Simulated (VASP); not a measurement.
# GaN: convergence with the smearing and precision settings, part 2 of 3

A convergence test on GaN: the smearing and precision settings. The atoms are off their equilibrium sites, so that forces can be compared too. The series runs use r2SCAN. The atoms of the start are displaced at random from the sites of a P6_3mc cell.

VASP 6.6.1; r2SCAN; plane waves and PAW (Ga_d, N).

Still holding for the runs below: Spin-orbit coupling is off here; it would split degenerate levels.

So far. Step 6 (Smearing: ISMEAR = 0, SIGMA = 0.5): Against the run before the energy at zero width stays within 0.01 meV an atom and the pressure within 0.01 GPa, after 14 cycles in 49 s. The entropy term T·S comes to 0.01 meV an atom in size.

The database entry behind the starting cell differs from later determinations by our own check (about 0.3 % short, ideal inner coordinate), so it need not match the best structure at ambient conditions.

### 7. Smearing: ISMEAR = 2, SIGMA = 0.01

Input file INCAR:

```
SYSTEM = GaN
PREC = Accurate
ENCUT = 520
EDIFF = 1E-06
NELM = 100
ISMEAR = 2
SIGMA = 0.01
LREAL = .FALSE.
ALGO = Normal
METAGGA = R2SCAN
LASPH = .TRUE.
NBANDS = 24
LORBIT = 11
LWAVE = .FALSE.
LCHARG = .FALSE.
KPAR = 4
ISIF = 2
```

Input file POSCAR:

```
GaN
1.0
    3.1800000000      0.0000000000      0.0000000000
   -1.5900000000      2.7539607840      0.0000000000
    0.0000000000      0.0000000000      5.1660000000
Ga N
2 2
Direct
    0.3445990000      0.6710750000     -0.0010530000
    0.6793250000      0.3363910000      0.5105920000
    0.3369130000      0.6758760000      0.3761860000
    0.6675310000      0.3195970000      0.8742130000
```

Input file KPOINTS:

```
Automatic mesh
0
Gamma
8 8 5
0 0 0
```

PAW data sets: Ga_d and N (PBE family, release 64).

The run is started by

```sh
> mpirun -np 4 vasp_std
```

The log of the run:

```text
[... set-up lines as in an earlier step ...]
 entering main loop
       N       E                     dE             d eps       ncg     rms          rms(c)
DAV:   1     0.257785234716E+03    0.25779E+03   -0.18661E+04  8320   0.287E+03
DAV:   2    -0.197203498264E+02   -0.27751E+03   -0.26508E+03  8712   0.535E+02
[... 11 cycles as in an earlier step ...]
DAV:  14    -0.437412728116E+02    0.81430E-06   -0.17640E-06  6112   0.261E-02
   1 F= -.43741273E+02 E0= -.43741273E+02  d E =-.717348E-39
```

The job ended after 56 s (4 MPI ranks of Intel Xeon 6975P-C (Granite Rapids), shared host; peak memory 1 GiB).

From OUTCAR (step 7):

```text
  Total       -0.4207673      0.8921491      1.7371223      0.2755147     -0.2821573     -0.2161783
  in kB      -14.9009256     31.5943001     61.5179298      9.7569940     -9.9922338     -7.6556737
  external PRESSURE =      26.0704348 kB  Pullay stress =       0.0000000 kB

[... 5 parts as in an earlier step ...]

[... 1 further part left out ...]
[key lines of the parts left out:]
E-fermi :   5.3542
```

Methfessel-Paxton smearing is not meant for a cell with a gap.

Against the first of the series the energy at zero width stays within 0.01 meV an atom and the pressure within 0.01 GPa, after 14 cycles in 56 s. The entropy term T·S comes to 0.00 meV an atom in size.

### 8. Smearing: ISMEAR = 2, SIGMA = 0.05

Changes to INCAR since step 7:

```diff
@@ -6,3 +6,3 @@
 ISMEAR = 2
-SIGMA = 0.01
+SIGMA = 0.05
 LREAL = .FALSE.
```

POSCAR is that of step 7.

KPOINTS is that of step 7.

The run is started by

```sh
> mpirun -np 4 vasp_std
```

The log of the run:

```text
[... set-up lines as in an earlier step ...]
 entering main loop
       N       E                     dE             d eps       ncg     rms          rms(c)
DAV:   1     0.257785158058E+03    0.25779E+03   -0.18661E+04  8320   0.287E+03
DAV:   2    -0.197204028011E+02   -0.27751E+03   -0.26507E+03  8712   0.535E+02
[... 1 cycle as in an earlier step ...]
DAV:   4    -0.535977614696E+02   -0.10111E+01   -0.10096E+01  9928   0.294E+01
DAV:   5    -0.536152452666E+02   -0.17484E-01   -0.17478E-01  9360   0.343E+00    0.102E+01
DAV:   6    -0.434991110247E+02    0.10116E+02   -0.90767E+00 13352   0.555E+01    0.311E+00
DAV:   7    -0.437210630052E+02   -0.22195E+00   -0.20755E+00  8960   0.110E+01    0.267E+00
[...]
DAV:  12    -0.437412748681E+02   -0.10949E-04   -0.30687E-05  9696   0.117E-01    0.121E-02
DAV:  13    -0.437412736270E+02    0.12411E-05   -0.60316E-06  9176   0.700E-02    0.633E-03
DAV:  14    -0.437412728128E+02    0.81424E-06   -0.17647E-06  6112   0.262E-02
   1 F= -.43741273E+02 E0= -.43741273E+02  d E =-.562461E-16
```

Run time: 53 s. Hardware: 4 MPI ranks; peak memory 1 GiB.

Parts of OUTCAR (step 8):

```text
  Total       -0.4207653      0.8921524      1.7371256      0.2755151     -0.2821572     -0.2161781
  in kB      -14.9008580     31.5944196     61.5180446      9.7570080     -9.9922300     -7.6556673
  external PRESSURE =      26.0705354 kB  Pullay stress =       0.0000000 kB

 POSITION                                       TOTAL-FORCE (eV/Angst)
 -----------------------------------------------------------------------------------
      0.02882      1.84811      5.16056        -0.072339     -0.656165      0.537434
      1.62539      0.92641      2.63772        -0.405595      0.127688     -1.515915
     -0.00326      1.86134      1.94338         0.447551     -0.221816      0.233475
      1.61459      0.88016      4.51618         0.030383      0.750293      0.745007
 -----------------------------------------------------------------------------------
    total drift:                                0.002675     -0.004940      0.006554

  FREE ENERGIE OF THE ION-ELECTRON SYSTEM (eV)
  ---------------------------------------------------
  free  energy   TOTEN  =       -43.7412728128 eV

  energy  without entropy=      -43.7412728128  energy(sigma->0) =      -43.74127281

[... 2 parts as in an earlier step ...]

[... 1 further part left out ...]
[key lines of the parts left out:]
E-fermi :   5.5539
```

Against the run before the energy at zero width stays within 0.01 meV an atom and the pressure within 0.01 GPa, after 14 cycles in 53 s. The entropy term T·S comes to 0.00 meV an atom in size.

### 9. Smearing: ISMEAR = 2, SIGMA = 0.1

Changes to INCAR since step 8:

```diff
@@ -6,3 +6,3 @@
 ISMEAR = 2
-SIGMA = 0.05
+SIGMA = 0.1
 LREAL = .FALSE.
```

POSCAR is that of step 8.

KPOINTS is that of step 8.

The run is started by

```sh
> mpirun -np 4 vasp_std
```

The log of the run:

```text
[... set-up lines as in an earlier step ...]
 entering main loop
       N       E                     dE             d eps       ncg     rms          rms(c)
DAV:   1     0.257785193105E+03    0.25779E+03   -0.18661E+04  8320   0.287E+03
DAV:   2    -0.197204758500E+02   -0.27751E+03   -0.26508E+03  8712   0.535E+02
DAV:   3    -0.525866919462E+02   -0.32866E+02   -0.32563E+02  9224   0.148E+02
DAV:   4    -0.535977583811E+02   -0.10111E+01   -0.10096E+01  9928   0.294E+01
[...]
DAV:  12    -0.437412653801E+02   -0.10941E-04   -0.30690E-05  9704   0.117E-01    0.121E-02
DAV:  13    -0.437412641435E+02    0.12365E-05   -0.60349E-06  9184   0.701E-02    0.632E-03
DAV:  14    -0.437412633312E+02    0.81238E-06   -0.17653E-06  6120   0.261E-02
   1 F= -.43741263E+02 E0= -.43741266E+02  d E =0.873322E-05
```

The job ended after 51 s (4 MPI ranks; peak memory 1 GiB).

OUTCAR, selected parts (step 9):

```text
  Total       -0.4210319      0.8925274      1.7370733      0.2760439     -0.2820230     -0.2160777
  in kB      -14.9102988     31.6076985     61.5161926      9.7757360     -9.9874783     -7.6521124
  external PRESSURE =      26.0711974 kB  Pullay stress =       0.0000000 kB

 POSITION                                       TOTAL-FORCE (eV/Angst)
 -----------------------------------------------------------------------------------
      0.02882      1.84811      5.16056        -0.072440     -0.656154      0.537446
      1.62539      0.92641      2.63772        -0.405384      0.127475     -1.515924
     -0.00326      1.86134      1.94338         0.447432     -0.221656      0.233463
      1.61459      0.88016      4.51618         0.030392      0.750335      0.745015
 -----------------------------------------------------------------------------------
    total drift:                                0.002675     -0.004939      0.006556

  FREE ENERGIE OF THE ION-ELECTRON SYSTEM (eV)
  ---------------------------------------------------
  free  energy   TOTEN  =       -43.7412633312 eV

  energy  without entropy=      -43.7412720644  energy(sigma->0) =      -43.74126551

[... 2 parts as in an earlier step ...]

[... 1 further part left out ...]
[key lines of the parts left out:]
E-fermi :   5.3157
```

Against the run before the energy at zero width stays within 0.01 meV an atom and the pressure within 0.01 GPa, after 14 cycles in 51 s. The entropy term T·S comes to 0.00 meV an atom in size.

### 10. Smearing: ISMEAR = 2, SIGMA = 0.2

Changes to INCAR since step 9:

```diff
@@ -6,3 +6,3 @@
 ISMEAR = 2
-SIGMA = 0.1
+SIGMA = 0.2
 LREAL = .FALSE.
```

POSCAR is that of step 9.

KPOINTS is that of step 9.

The run is started by

```sh
> mpirun -np 4 vasp_std
```

The log of the run:

```text
[... set-up lines as in an earlier step ...]
 entering main loop
       N       E                     dE             d eps       ncg     rms          rms(c)
DAV:   1     0.257785435867E+03    0.25779E+03   -0.18661E+04  8320   0.287E+03
DAV:   2    -0.197204735168E+02   -0.27751E+03   -0.26510E+03  8712   0.535E+02
DAV:   3    -0.525865169758E+02   -0.32866E+02   -0.32560E+02  9224   0.148E+02
DAV:   4    -0.535975542325E+02   -0.10110E+01   -0.10097E+01  9928   0.294E+01
[...]
DAV:  12    -0.437411619311E+02   -0.10998E-04   -0.30683E-05  9704   0.117E-01    0.121E-02
DAV:  13    -0.437411606642E+02    0.12669E-05   -0.59956E-06  9176   0.698E-02    0.634E-03
DAV:  14    -0.437411598412E+02    0.82299E-06   -0.17631E-06  6104   0.262E-02
   1 F= -.43741160E+02 E0= -.43741287E+02  d E =0.508057E-03
```

Run time: 55 s. Hardware: 4 MPI ranks; peak memory 1 GiB.

OUTCAR, selected parts (step 10):

```text
  Total       -0.4235508      0.8933144      1.7381924      0.2787678     -0.2824383     -0.2156389
  in kB      -14.9995017     31.6355691     61.5558232      9.8721995    -10.0021838     -7.6365702
  external PRESSURE =      26.0639635 kB  Pullay stress =       0.0000000 kB

 POSITION                                       TOTAL-FORCE (eV/Angst)
 -----------------------------------------------------------------------------------
      0.02882      1.84811      5.16056        -0.072853     -0.655988      0.536719
      1.62539      0.92641      2.63772        -0.403900      0.126655     -1.515767
     -0.00326      1.86134      1.94338         0.446437     -0.221125      0.233761
      1.61459      0.88016      4.51618         0.030316      0.750457      0.745286
 -----------------------------------------------------------------------------------
    total drift:                                0.002678     -0.004939      0.006555

  FREE ENERGIE OF THE ION-ELECTRON SYSTEM (eV)
  ---------------------------------------------------
  free  energy   TOTEN  =       -43.7411598412 eV

  energy  without entropy=      -43.7416678987  energy(sigma->0) =      -43.74128686

[... 2 parts as in an earlier step ...]

[... 1 further part left out ...]
[key lines of the parts left out:]
E-fermi :   5.2903
```

Against the run before the energy at zero width moves by -0.01 meV an atom while the pressure stays within 0.01 GPa, after 14 cycles in 55 s. The entropy term T·S comes to 0.13 meV an atom in size.

### 11. Smearing: ISMEAR = 2, SIGMA = 0.5

Changes to INCAR since step 10:

```diff
@@ -6,3 +6,3 @@
 ISMEAR = 2
-SIGMA = 0.2
+SIGMA = 0.5
 LREAL = .FALSE.
```

POSCAR is that of step 10.

KPOINTS is that of step 10.

The run is started by

```sh
> mpirun -np 4 vasp_std
```

The log of the run:

```text
[... set-up lines as in an earlier step ...]
 entering main loop
       N       E                     dE             d eps       ncg     rms          rms(c)
DAV:   1     0.257784603188E+03    0.25778E+03   -0.18661E+04  8320   0.287E+03
DAV:   2    -0.197202897177E+02   -0.27750E+03   -0.26506E+03  8712   0.536E+02
DAV:   3    -0.525843224107E+02   -0.32864E+02   -0.32565E+02  9224   0.148E+02
DAV:   4    -0.535956895496E+02   -0.10114E+01   -0.10097E+01  9928   0.294E+01
[...]
DAV:  12    -0.437398541754E+02   -0.10987E-04   -0.30701E-05  9712   0.117E-01    0.121E-02
DAV:  13    -0.437398530000E+02    0.11754E-05   -0.60772E-06  9184   0.700E-02    0.634E-03
DAV:  14    -0.437398521361E+02    0.86385E-06   -0.17645E-06  6120   0.261E-02
   1 F= -.43739852E+02 E0= -.43740719E+02  d E =0.346931E-02
```

Run time: 66 s. Hardware: 4 MPI ranks; peak memory 1.1 GiB.

Parts of OUTCAR (step 11):

```text
  Total       -0.4321407      0.8904173      1.7442491      0.2811808     -0.2834146     -0.2158703
  in kB      -15.3037024     31.5329713     61.7703149      9.9576513    -10.0367591     -7.6447670
  external PRESSURE =      25.9998612 kB  Pullay stress =       0.0000000 kB

 POSITION                                       TOTAL-FORCE (eV/Angst)
 -----------------------------------------------------------------------------------
      0.02882      1.84811      5.16056        -0.073131     -0.655493      0.541518
      1.62539      0.92641      2.63772        -0.402893      0.126036     -1.514564
     -0.00326      1.86134      1.94338         0.445764     -0.221017      0.230736
      1.61459      0.88016      4.51618         0.030260      0.750474      0.742310
 -----------------------------------------------------------------------------------
    total drift:                                0.002680     -0.004936      0.006508

  FREE ENERGIE OF THE ION-ELECTRON SYSTEM (eV)
  ---------------------------------------------------
  free  energy   TOTEN  =       -43.7398521361 eV

  energy  without entropy=      -43.7433214459  energy(sigma->0) =      -43.74071946

[... 2 parts as in an earlier step ...]

[... 1 further part left out ...]
[key lines of the parts left out:]
E-fermi :   5.3314
```

Against the run before the energy at zero width moves by +0.14 meV an atom and the pressure by -0.01 GPa, after 14 cycles in 66 s. The entropy term T·S comes to 0.87 meV an atom in size.

### 12. Smearing: ISMEAR = -5

Changes to INCAR since step 11:

```diff
@@ -5,4 +5,4 @@
 NELM = 100
-ISMEAR = 2
-SIGMA = 0.5
+ISMEAR = -5
+SIGMA = 0.05
 LREAL = .FALSE.
```

POSCAR is that of step 11.

KPOINTS is that of step 11.

The run is started by

```sh
> mpirun -np 4 vasp_std
```

The log of the run:

```text
[... set-up lines as in an earlier step ...]
 entering main loop
       N       E                     dE             d eps       ncg     rms          rms(c)
DAV:   1     0.257836733692E+03    0.25784E+03   -0.18661E+04  8320   0.287E+03
DAV:   2    -0.197157403969E+02   -0.27755E+03   -0.26649E+03  8712   0.536E+02
DAV:   3    -0.525867060065E+02   -0.32871E+02   -0.32615E+02  9224   0.148E+02
[... 11 cycles as in an earlier step ...]
   1 F= -.43741273E+02 E0= -.43741273E+02  d E =0.000000E+00
```

Run time: 75 s. Hardware: 4 MPI ranks; peak memory 1 GiB.

Parts of OUTCAR (step 12):

```text
  Total       -0.4207673      0.8921491      1.7371223      0.2755147     -0.2821573     -0.2161783
  in kB      -14.9009267     31.5943013     61.5179288      9.7569939     -9.9922326     -7.6556737
  external PRESSURE =      26.0704345 kB  Pullay stress =       0.0000000 kB

[... 5 parts as in an earlier step ...]

[... 1 further part left out ...]
[key lines of the parts left out:]
E-fermi :   5.3477
```

Against the first of the series the energy at zero width stays within 0.01 meV an atom and the pressure within 0.01 GPa, after 14 cycles in 75 s.

### 13. The smearing series as a table

This step: convergence of r2SCAN results with the smearing; plane waves and PAW (VASP 6.6.1).

No new run; the numbers come from the runs before.

Differences are taken from the run with ISMEAR = 0, SIGMA = 0.01. Results of the series, by row:

```tsv
setting	status	energy less the reference (meV/atom)	pressure (GPa)	largest force difference (meV/Å)	gap (eV)	SCF cycles	wall time (s)
ISMEAR = 0, SIGMA = 0.01	converged	0	2.607	0	2.263	14	47
ISMEAR = 0, SIGMA = 0.05	converged	0	2.607	0	2.263	14	47
ISMEAR = 0, SIGMA = 0.1	converged	0	2.607	0	2.263	14	47
ISMEAR = 0, SIGMA = 0.2	converged	0	2.607	0	2.263	14	50
ISMEAR = 0, SIGMA = 0.5	converged	0.002385	2.607	0.019	2.263	14	49
ISMEAR = 2, SIGMA = 0.01	converged	0	2.607	0	2.263	14	56
ISMEAR = 2, SIGMA = 0.05	converged	0	2.607	0.001	2.263	14	53
ISMEAR = 2, SIGMA = 0.1	converged	0.001825	2.607	0.214	2.263	14	51
ISMEAR = 2, SIGMA = 0.2	converged	-0.003512	2.606	1.696	2.263	14	55
ISMEAR = 2, SIGMA = 0.5	converged	0.1383	2.6	4.085	2.263	14	66
ISMEAR = -5	converged	0	2.607	0	2.263	14	75
```

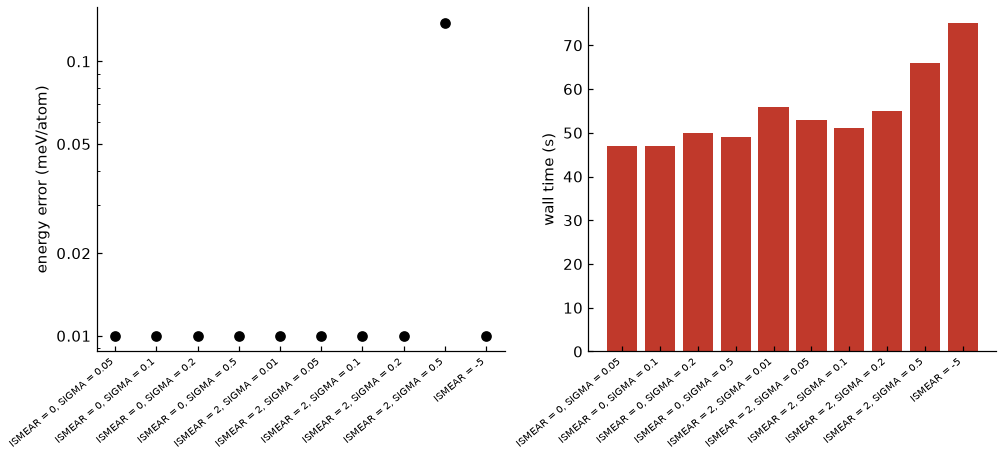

The energy error in size, against the reference run (errors under 0.01 are drawn at 0.01), and the wall time by setting.

### 14. Precision settings: PREC = Low

This step: r2SCAN; plane waves and PAW (Ga_d, N) (VASP 6.6.1).

PREC sets the FFT grids, and LREAL, ADDGRID and LASPH trade speed for accuracy.

Changes to INCAR since step 12:

```diff
@@ -1,3 +1,3 @@
 SYSTEM = GaN
-PREC = Accurate
+PREC = Low
 ENCUT = 520
@@ -5,3 +5,3 @@
 NELM = 100
-ISMEAR = -5
+ISMEAR = -1
 SIGMA = 0.05
```

POSCAR is that of step 12.

KPOINTS is that of step 12.

The run is started by

```sh
> mpirun -np 4 vasp_std
```

The log of the run:

```text
[... set-up lines as in an earlier step ...]
 entering main loop
       N       E                     dE             d eps       ncg     rms          rms(c)
DAV:   1     0.257782379955E+03    0.25778E+03   -0.18662E+04  8320   0.287E+03
DAV:   2    -0.197221045078E+02   -0.27750E+03   -0.26509E+03  8712   0.536E+02
DAV:   3    -0.525891141558E+02   -0.32867E+02   -0.32564E+02  9232   0.148E+02
DAV:   4    -0.535989404433E+02   -0.10098E+01   -0.10084E+01  9896   0.294E+01
DAV:   5    -0.536165735003E+02   -0.17633E-01   -0.17627E-01  9376   0.344E+00    0.102E+01
DAV:   6    -0.435249753811E+02    0.10092E+02   -0.90695E+00 13360   0.556E+01    0.312E+00
DAV:   7    -0.437469696961E+02   -0.22199E+00   -0.20801E+00  8944   0.110E+01    0.267E+00
DAV:   8    -0.437690623706E+02   -0.22093E-01   -0.11707E-01 10776   0.732E+00    0.726E-01
DAV:   9    -0.437658186857E+02    0.32437E-02   -0.46682E-02 12744   0.371E+00    0.162E-01
DAV:  10    -0.437661029384E+02   -0.28425E-03   -0.54097E-03 11928   0.849E-01    0.636E-02
DAV:  11    -0.437662411557E+02   -0.13822E-03   -0.38599E-04  8600   0.232E-01    0.210E-02
DAV:  12    -0.437662521015E+02   -0.10946E-04   -0.31662E-05  9728   0.121E-01    0.119E-02
DAV:  13    -0.437662506526E+02    0.14490E-05   -0.63208E-06  9240   0.710E-02    0.638E-03
DAV:  14    -0.437662497654E+02    0.88714E-06   -0.18021E-06  6296   0.260E-02
   1 F= -.43766250E+02 E0= -.43766250E+02  d E =-.172790E-10
```

Run time: 63 s. Hardware: 4 MPI ranks; peak memory 0.87 GiB.

Parts of OUTCAR (step 14):

```text
   NELECT =      36.0000    total number of electrons

 E-fermi :   6.2868

 k-point     1 :       0.0000    0.0000    0.0000
  band No.  band energies     occupation
    ...
     14       3.9121      2.00000
     15       4.1495      2.00000
     16       5.0526      2.00000
     17       5.1970      2.00000
     18       5.2614      2.00000
     19       7.5256      0.00000
     20      10.0617      0.00000
     21      15.0870      0.00000
     22      15.7549      0.00000
     23      15.7946      0.00000
    ...

  Total       -0.2750465      1.0855736      1.9006414      0.1854794     -0.2968440     -0.2375000
  in kB       -9.7404143     38.4441785     67.3087440      6.5685117    -10.5123427     -8.4107526
  external PRESSURE =      32.0041694 kB  Pullay stress =       0.0000000 kB

 POSITION                                       TOTAL-FORCE (eV/Angst)
 -----------------------------------------------------------------------------------
      0.02882      1.84811      5.16056        -0.049426     -0.658265      0.556648
      1.62539      0.92641      2.63772        -0.383428      0.151209     -1.581393
     -0.00326      1.86134      1.94338         0.424465     -0.230305      0.264899
      1.61459      0.88016      4.51618         0.008389      0.737361      0.759845
 -----------------------------------------------------------------------------------
    total drift:                                0.130343      0.060708     -0.088620

  FREE ENERGIE OF THE ION-ELECTRON SYSTEM (eV)
  ---------------------------------------------------
  free  energy   TOTEN  =       -43.7662497654 eV

  energy  without entropy=      -43.7662497654  energy(sigma->0) =      -43.76624977

[... 7 parts as in an earlier step ...]

[... 10 further parts left out ...]
```

This step gave:

```yaml
free_energy_toten: -43.77 eV
fermi_energy: 6.287 eV
pressure: 3.200 GPa
gap_on_the_k_mesh: 2.264 eV
least_direct_gap_on_the_k_mesh: 2.264 eV
```

The series starts at -10.9416 eV an atom and 3.20 GPa, after 14 cycles in 63 s.

(Part 2 of 3 ends here.)

[Lines on the potential files, build, host, timing and source positions are cut from VASP's logs without a mark.]

[Logs are printed without paths, hosts, clocks, repeated set-up lines and the standing remarks that a program may print on its own settings, such as how far it seeks lower states.]

[Hosts, paths, dates, database ids (printed as entryN), source tags and the programs' standing remarks are cut or masked in the printed files.]

[A measured line is paired with the nearest computed mode of its activity, which favours agreement.]

[In band tables of VASP the shares of atoms and orbitals are scaled to a sum of 1 inside the atoms' spheres.]
